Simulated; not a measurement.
# Relaxation around H on the Cl site in NaCl

H on the Cl site in NaCl, a crystal with space group Fm3̄m: neutral, in a supercell of 54 atoms. The atoms were relaxed with PBEsol.

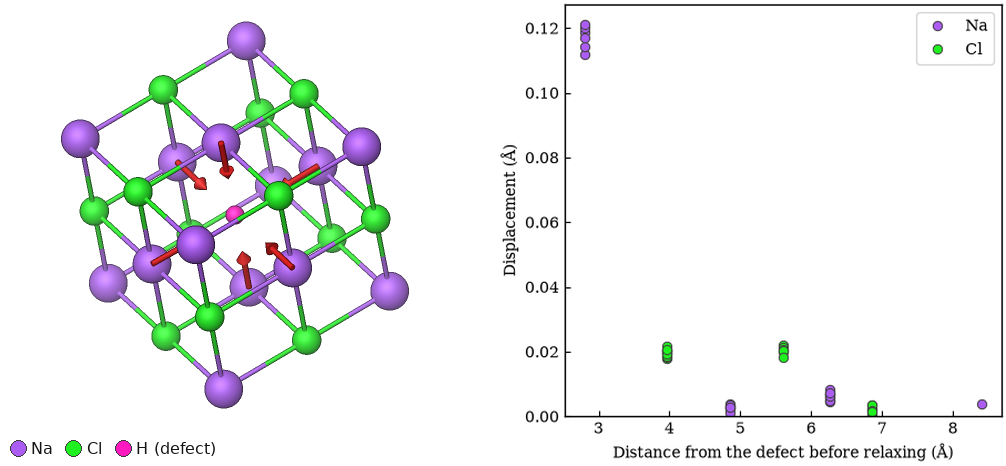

Left: the surroundings of the defect before relaxing, with arrows 12 times as long as the displacements. Right: how far each other atom moves.

The nearest neighbours of the H atom are six Na. Their distance from it shrinks from 2.80 to 2.68 Å on average. The largest displacement of another atom is 0.12 Å; beyond 5.9 Å, half the shortest distance between a defect and its periodic image, no atom moves by more than 0.01 Å.

Measured cost: 45 s on 4 threads of Arm Neoverse V2, shared host (relaxation of atoms, PBEsol, Na27HCl26, 54 atoms, k-mesh 1×1×1, cutoff 420 eV).
